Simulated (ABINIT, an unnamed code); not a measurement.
# Sr2MgWO6 (Fm-3m): bands and cutoff in G0W0 with ABINIT

Aim: raise bands and screening cutoff together for Sr2MgWO6 (Fm-3m) and follow gap and time.

Calculated with ABINIT 10.8.3; LDA and many-body steps on it, plane waves.

### Step 1. The starting structure

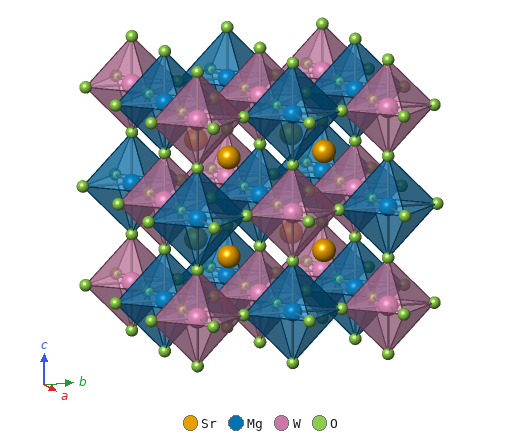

Start, viewed slightly off an axis; strontium orange, magnesium blue, tungsten pink, oxygen green. This picture shows the conventional cell, with its axes. Some periodic images of atoms are drawn too.

The cell and positions are those that the Materials Project relaxed with its own functionals (PBE, PBE+U or r2SCAN), kept fixed. Spin-orbit coupling is left out unless a step names it.

### Step 2. Empty states on the mesh, 2×2×2 mesh, 274 bands

This step: ABINIT 10.8.3; DFT, LDA, plane waves, norm-conserving pseudopotentials.

The sums over transitions need many empty states on a uniform mesh; this step solves for them.

File run.abi:

```
acell 3*1.0 Angstrom
rprim 
  0.000000000000 4.014636000000 4.014636000000
  4.014636000000 0.000000000000 4.014636000000
  4.014636000000 4.014636000000 0.000000000000
ntypat 4
znucl 38 12 74 8
natom 10
typat 1 1 2 3 4 4 4 4 4 4
xred 
  0.250000000000 0.250000000000 0.250000000000
  0.750000000000 0.750000000000 0.750000000000
  0.500000000000 0.500000000000 0.500000000000
  0.000000000000 -0.000000000000 0.000000000000
  0.757321000000 0.242679000000 0.757321000000
  0.242679000000 0.242679000000 0.757321000000
  0.757321000000 0.757321000000 0.242679000000
  0.757321000000 0.242679000000 0.242679000000
  0.242679000000 0.757321000000 0.242679000000
  0.242679000000 0.757321000000 0.757321000000
pp_dirpath "pseudos"
pseudos "Sr.upf, Mg.upf, W.upf, O.upf"
ecut 38
ngkpt 2 2 2
nshiftk 1
shiftk 0 0 0
kptopt 1
chksymbreak 0
iscf -2
irdden 1
istwfk *1
nband 274
nbdbuf 24
tolwfr 1e-09
nstep 60
prtvol 0
indata_prefix "in"
outdata_prefix "out"
tmpdata_prefix "tmp"
```

Launch:

```
> OMP_NUM_THREADS=1 mpirun -n 4 abinit run.abi > log
```

Numbers of over 12 decimals in the logs are rounded to 6 here.

Output:

```text
.Version 10.8.3 of ABINIT. v10.8.2 released Aug 2026.

 Symmetries : space group Fm -3 m (#225); Bravais cF (face-center cubic)
[... echo of the input left out ...]
== DATASET  1 ==================================================================
-   mpi_nproc: 4, omp_nthreads: 1 (-1 if OMP is not activated)
-    --> not optimal distribution: autoparal keyword recommended in input file <--

--- !DatasetInfo
iteration_state: {dtset: 1, }
dimensions: {natom: 10, nkpt: 3, mband: 274, nsppol: 1, nspinor: 1, nspden: 1, mpw: 9841, }
cutoff_energies: {ecut:  38.0, pawecutdg:  -1.0, }
[...]
2.93955    2.93955    2.95651    2.95654    2.95654    2.95656    2.96857    2.96858
   2.96861    2.98287    2.98291    2.98321    2.99663    2.99707    3.00920    3.02024
   3.02130    3.02724
 prteigrs : prtvol=0 or 1, do not print more k-points.

== END DATASET(S) ==============================================================
================================================================================

 -outvars: echo values of variables after computation  --------
            nband         274
             nkpt           3
          spgroup         225
 [... the other variables as echoed above ...]

 Calculation completed.
```

Run time: 4.6 min. Hardware: 4 MPI ranks of Arm Neoverse N1, shared host; peak memory 0.48 GiB; 18 min of CPU time.

This step gave:

```
gap                                                           : 2.654 eV
k of the valence top                                          : 0, 0, 0
k of the conduction bottom                                    : 0.5, 0.5, 0
least direct gap                                              : 2.731 eV
k points computed                                             : 3
lowest point of the top converged band, above the valence top : 71.2669 eV
```

On this mesh the gap is 2.654 eV.

The density comes from a self-consistent run that is not shown.

### Step 3. Screening, 2×2×2 mesh, 66 bands, screening to 62.6 eV

The RPA dielectric matrix is built and inverted for each q.

This step: RPA screening on LDA, plane waves, norm-conserving pseudopotentials.

run.abi, as its differences from that of step 2:

```diff
@@ -28,10 +28,11 @@
 chksymbreak 0
-iscf -2
-irdden 1
 istwfk *1
-nband 274
-nbdbuf 24
-tolwfr 1e-09
-nstep 60
-prtvol 0
+occopt 1
+irdwfk 1
+optdriver 3
+nband 66
+ecuteps 2.3
+inclvkb 2
+awtr 1
+symchi 1
 indata_prefix "in"
```

Output:

```text
.Version 10.8.3 of ABINIT. v10.8.2 released Aug 2026.

 Symmetries : space group Fm -3 m (#225); Bravais cF (face-center cubic)
[... echo of the input left out ...]
== DATASET  1 ==================================================================
-   mpi_nproc: 4, omp_nthreads: 1 (-1 if OMP is not activated)

--- !DatasetInfo
iteration_state: {dtset: 1, }
dimensions: {natom: 10, nkpt: 3, mband: 66, nsppol: 1, nspinor: 1, nspden: 1, mpw: 9841, }
cutoff_energies: {ecut:  38.0, pawecutdg:  -1.0, }
electrons: {nelect:   8.00000000E+01, charge:   0.00000000E+00, occopt:   1.00000000E+00, tsmear:   1.00000000E-02, }

 SCREENING: Calculation of the susceptibility and dielectric matrices

 Based on a program developped by R.W. Godby, V. Olevano, G. Onida, and L. Reining.
 Incorporated in ABINIT by V. Olevano, G.-M. Rignanese, and M. Torrent.
.Using double precision arithmetic ; gwpc =  8

[... cell and pseudopotentials left out ...]
--------------------------------------------------------------------------------

 ==== K-mesh for the wavefunctions ====
 Number of points in the irreducible wedge :     3
[... list of points left out ...]
 Together with 48 symmetry operations and time-reversal symmetry
 yields     8 points in the full Brillouin Zone.

 ==== Q-mesh for the screening function ====
 Number of points in the irreducible wedge :     3
[... list of points left out ...]
 Together with 48 symmetry operations and time-reversal symmetry
 yields     8 points in the full Brillouin Zone.

 setmesh: FFT mesh size selected  =    40x   40x   40
          total number of points  =        64000

 vcoul_init : cutoff-mode = AUXILIARY_FUNCTION
 q-points for optical limit:   1
     1)      0.000010    0.000020    0.000030

- screening: taking advantage of time-reversal symmetry
- Maximum band index for partially occupied states nbvw = 40
- Remaining bands to be divided among processors   nbcw = 26
- Number of bands treated by each node ~6

 Number of electrons calculated from density =   80.0000; Expected =   80.0000
 average of density, n =  0.091606
 r_s =    1.3761
 omega_plasma =   29.1956 [eV]

 calculating chi0 at frequencies [eV] :
  1    0.000000E+00    0.000000E+00
  2    0.000000E+00    2.919564E+01

--------------------------------------------------------------------------------
  q-point number  1        q = ( 0.000000, 0.000000, 0.000000) [r.l.u.]
--------------------------------------------------------------------------------
[... chi0 elements left out ...]
 For q-point:  0.000010 0.000020 0.000030
  dielectric constant =   4.9087
  dielectric constant without local fields =   5.9418

  Average fulfillment of the sum rule on Im[epsilon] for q-point    1 :     21.35  [%]
[... wings left out ...]
  q-point number  2        q = ( 0.500000, 0.000000, 0.000000) [r.l.u.]
--------------------------------------------------------------------------------
[... chi0 elements left out ...]
  Average fulfillment of the sum rule on Im[epsilon] for q-point    2 :     29.07  [%]

 [... 1 further q-points ...]
```

It took 29 s on 4 MPI ranks; peak memory 1.8 GiB.

This step gave:

| Quantity | Value |
| --- | --- |
| ε∞ with local fields, on this mesh, along the program's q direction | 4.909 |
| the same without local fields | 5.942 |
| plasma frequency | 29.20 eV |
| plane waves in the screening matrix | 137 |

Local fields lower ε∞ by 17 %. On a Γ-centred mesh this coarse the value itself is usually too large, while a short band sum pulls it down.

### Step 4. 66 bands, 62.6 eV

The self-energy is evaluated for the states that the input lists, and the levels follow from it, in one-shot runs by the linearised quasiparticle equation.

This step: G0W0 on LDA, plane waves, norm-conserving pseudopotentials.

run.abi, as its differences from that of step 3:

```diff
@@ -31,8 +31,17 @@
 irdwfk 1
-optdriver 3
+optdriver 4
 nband 66
+gwcalctyp 0
+ecutsigx 38
+symsigma 1
+nkptgw 2
+kptgw 
+  0.0000000000 0.0000000000 0.0000000000
+  0.5000000000 0.5000000000 0.0000000000
+bdgw 
+  38 43
+  38 43
 ecuteps 2.3
-inclvkb 2
-awtr 1
-symchi 1
+irdscr 1
+ppmodel 1
 indata_prefix "in"
```

Output:

```text
.Version 10.8.3 of ABINIT. v10.8.2 released Aug 2026.

 Symmetries : space group Fm -3 m (#225); Bravais cF (face-center cubic)
[... echo of the input left out ...]
== DATASET  1 ==================================================================
-   mpi_nproc: 4, omp_nthreads: 1 (-1 if OMP is not activated)

--- !DatasetInfo
iteration_state: {dtset: 1, }
dimensions: {natom: 10, nkpt: 3, mband: 66, nsppol: 1, nspinor: 1, nspden: 1, mpw: 9841, }
cutoff_energies: {ecut:  38.0, pawecutdg:  -1.0, }
electrons: {nelect:   8.00000000E+01, charge:   0.00000000E+00, occopt:   1.00000000E+00, tsmear:   1.00000000E-02, }

 SIGMA: Calculation of the GW corrections

 Based on a program developped by R.W. Godby, V. Olevano, G. Onida, and L. Reining.
 Incorporated in ABINIT by V. Olevano, G.-M. Rignanese, and M. Torrent.
.Using double precision arithmetic ; gwpc =  8

[... cell and pseudopotentials left out ...]
--------------------------------------------------------------------------------

 ==== K-mesh for the wavefunctions ====
 Number of points in the irreducible wedge :     3
[... list of points left out ...]
 Together with 48 symmetry operations and time-reversal symmetry
 yields     8 points in the full Brillouin Zone.

 ==== Q-mesh for screening function ====
 Number of points in the irreducible wedge :     3
[... list of points left out ...]
 Together with 48 symmetry operations and time-reversal symmetry
 yields     8 points in the full Brillouin Zone.

 vcoul_init : cutoff-mode = AUXILIARY_FUNCTION
 q-points for optical limit:   1
     1)      0.000010    0.000020    0.000030
 setmesh: FFT mesh size selected  =    60x   60x   60
          total number of points  =       216000

 Number of electrons calculated from density =   80.0000; Expected =   80.0000
 average of density, n =  0.091606
 r_s =    1.3761
 omega_plasma =   29.1956 [eV]

 === KS Band Gaps ===
  >>>> For spin  1
   Minimum direct gap =   2.7313 [eV], located at k-point      :   0.5000  0.5000  0.0000
   Fundamental gap    =   2.6540 [eV], Top of valence bands at :   0.0000  0.0000  0.0000
                                       Bottom of conduction at :   0.5000  0.5000  0.0000
 SIGMA fundamental parameters:
 PLASMON POLE MODEL  1
 number of plane-waves for SigmaX                 9841
 number of plane-waves for SigmaC and W            137
 number of plane-waves for wavefunctions          9841
 number of bands                                    66
 number of independent spin polarizations            1
 number of spinorial components                      1
 number of k-points in IBZ                           3
 number of q-points in IBZ                           3
 number of symmetry operations                      48
 number of k-points in BZ                            8
 number of q-points in BZ                            8
 number of frequencies for dSigma/dE                 9
 frequency step for dSigma/dE [eV]                0.25
 number of omega for Sigma on real axis              0
 max omega for Sigma on real axis  [eV]           0.00
 zcut for avoiding poles [eV]                     0.10

 EPSILON^-1 parameters (SCR file):
 dimension of the eps^-1 matrix on file            137
 dimension of the eps^-1 matrix used               137
 number of plane-waves for wavefunctions          9841
 number of bands                                    66
 number of q-points in IBZ                           3
 number of frequencies                               2
 number of real frequencies                          1
 number of imag frequencies                          1

 matrix elements of self-energy operator (all in [eV])

 Perturbative Calculation

--- !SelfEnergy_ee
iteration_state: {dtset: 1, }
kpoint     : [   0.000,    0.000,    0.000, ]
spin       : 1
KS_gap     :    2.764
QP_gap     :    5.237
Delta_QP_KS:    2.473
data: !SigmaeeData |
     Band     E0 <VxcDFT>   SigX SigC(E0)      Z dSigC/dE  Sig(E)    E-E0       E
       38   6.020 -19.791 -24.489   4.893   0.771  -0.298 -19.640   0.150   6.170
       39   6.020 -19.791 -24.489   4.893   0.771  -0.298 -19.640   0.150   6.170
       40   6.020 -19.791 -24.489   4.893   0.771  -0.298 -19.640   0.150   6.170
       41   8.783 -16.866 -11.368  -2.283   0.816  -0.225 -14.242   2.624  11.407
       42   8.783 -16.866 -11.368  -2.283   0.816  -0.225 -14.242   2.624  11.407
       43   8.783 -16.866 -11.368  -2.283   0.816  -0.225 -14.242   2.624  11.407

--- !SelfEnergy_ee
iteration_state: {dtset: 1, }
kpoint     : [   0.500,    0.500,    0.000, ]
spin       : 1
KS_gap     :    2.731
QP_gap     :    5.272
Delta_QP_KS:    2.541
data: !SigmaeeData |
     Band     E0 <VxcDFT>   SigX SigC(E0)      Z dSigC/dE  Sig(E)    E-E0       E
[...]
41   8.674 -16.558 -10.737  -2.530   0.819  -0.221 -13.862   2.696  11.369
       42   9.836 -18.958 -13.352  -2.232   0.796  -0.256 -16.273   2.685  12.521
       43   9.836 -18.958 -13.352  -2.232   0.796  -0.256 -16.273   2.685  12.521

== END DATASET(S) ==============================================================
================================================================================

 -outvars: echo values of variables after computation  --------
           etotal      0.0000000000E+00
            nband          66
             nkpt           3
          spgroup         225
 [... the other variables as echoed above ...]

 Calculation completed.
```

Run time: 12 s. Hardware: 4 MPI ranks; peak memory 1.4 GiB; 46 s of CPU time.

Numbers from this step:

* G0W0 gap on the points computed: 5.199 eV
* starting gap on the mesh: 2.654 eV
* k of the valence top: 0, 0, 0
* k of the conduction bottom: 0.5, 0.5, 0
* Z at the valence top: 0.771
* Z at the conduction bottom: 0.819
* least direct G0W0 gap on the computed points: 5.237 eV

The gap on the mesh goes from 2.65 eV to 5.20 eV, a correction of +2.55 eV.

### Step 5. Screening, 2×2×2 mesh, 125 bands, screening to 114.3 eV

This step: RPA screening on LDA, plane waves, norm-conserving pseudopotentials.

run.abi, as its differences from that of step 4:

```diff
@@ -31,17 +31,8 @@
 irdwfk 1
-optdriver 4
-nband 66
-gwcalctyp 0
-ecutsigx 38
-symsigma 1
-nkptgw 2
-kptgw 
-  0.0000000000 0.0000000000 0.0000000000
-  0.5000000000 0.5000000000 0.0000000000
-bdgw 
-  38 43
-  38 43
-ecuteps 2.3
-irdscr 1
-ppmodel 1
+optdriver 3
+nband 125
+ecuteps 4.2
+inclvkb 2
+awtr 1
+symchi 1
 indata_prefix "in"
```

Output:

```text
.Version 10.8.3 of ABINIT. v10.8.2 released Aug 2026.

 Symmetries : space group Fm -3 m (#225); Bravais cF (face-center cubic)
[... echo of the input left out ...]
== DATASET  1 ==================================================================
-   mpi_nproc: 4, omp_nthreads: 1 (-1 if OMP is not activated)

--- !DatasetInfo
iteration_state: {dtset: 1, }
dimensions: {natom: 10, nkpt: 3, mband: 125, nsppol: 1, nspinor: 1, nspden: 1, mpw: 9841, }
cutoff_energies: {ecut:  38.0, pawecutdg:  -1.0, }
electrons: {nelect:   8.00000000E+01, charge:   0.00000000E+00, occopt:   1.00000000E+00, tsmear:   1.00000000E-02, }

 SCREENING: Calculation of the susceptibility and dielectric matrices

 Based on a program developped by R.W. Godby, V. Olevano, G. Onida, and L. Reining.
 Incorporated in ABINIT by V. Olevano, G.-M. Rignanese, and M. Torrent.
.Using double precision arithmetic ; gwpc =  8

[... cell and pseudopotentials left out ...]
--------------------------------------------------------------------------------

 ==== K-mesh for the wavefunctions ====
 Number of points in the irreducible wedge :     3
[... list of points left out ...]
 Together with 48 symmetry operations and time-reversal symmetry
 yields     8 points in the full Brillouin Zone.

 ==== Q-mesh for the screening function ====
 Number of points in the irreducible wedge :     3
[... list of points left out ...]
 Together with 48 symmetry operations and time-reversal symmetry
 yields     8 points in the full Brillouin Zone.

 setmesh: FFT mesh size selected  =    40x   40x   40
          total number of points  =        64000

 vcoul_init : cutoff-mode = AUXILIARY_FUNCTION
 q-points for optical limit:   1
     1)      0.000010    0.000020    0.000030

- screening: taking advantage of time-reversal symmetry
- Maximum band index for partially occupied states nbvw = 40
- Remaining bands to be divided among processors   nbcw = 85
- Number of bands treated by each node ~21

 Number of electrons calculated from density =   80.0000; Expected =   80.0000
 average of density, n =  0.091606
 r_s =    1.3761
 omega_plasma =   29.1956 [eV]

 calculating chi0 at frequencies [eV] :
  1    0.000000E+00    0.000000E+00
  2    0.000000E+00    2.919564E+01

--------------------------------------------------------------------------------
  q-point number  1        q = ( 0.000000, 0.000000, 0.000000) [r.l.u.]
--------------------------------------------------------------------------------
[... chi0 elements left out ...]
 For q-point:  0.000010 0.000020 0.000030
  dielectric constant =   5.1116
  dielectric constant without local fields =   6.2547

  Average fulfillment of the sum rule on Im[epsilon] for q-point    1 :     45.30  [%]
[... wings left out ...]
  q-point number  2        q = ( 0.500000, 0.000000, 0.000000) [r.l.u.]
--------------------------------------------------------------------------------
[... chi0 elements left out ...]
  Average fulfillment of the sum rule on Im[epsilon] for q-point    2 :     52.47  [%]

 [... 1 further q-points ...]
```

Run time: 80 s. Hardware: 4 MPI ranks; peak memory 2 GiB; 5.3 min of CPU time.

Numbers from this step:

* ε∞ with local fields, on this mesh, along the program's q direction: 5.112
* the same without local fields: 6.255
* plasma frequency: 29.20 eV
* plane waves in the screening matrix: 339

(Continued in part 2 of 2.)

[Paths, hosts, dates, memory and timing lines, banners, echoed tables and standing remarks are left out of the program output.]

[Logs are printed without paths, hosts, clocks, repeated set-up lines and the standing remarks that a program may print on its own settings, such as how far it seeks lower states.]

[Runs of the session that timed out or met a known fault of the program may be left out.]

[Hosts, paths, dates, database ids (printed as entryN), source tags and the programs' standing remarks are cut or masked in the printed files.]

[G0W0 gaps are taken among the corrected bands and points alone; a level outside them can change the order at an edge.]

[Where the unnamed code stands beside ABINIT at settings called matched, ABINIT's density can come from a denser mesh and the files from another edition; pairs whose starting gaps differed by over 0.03 eV were left out, so agreement reads better than it is.]
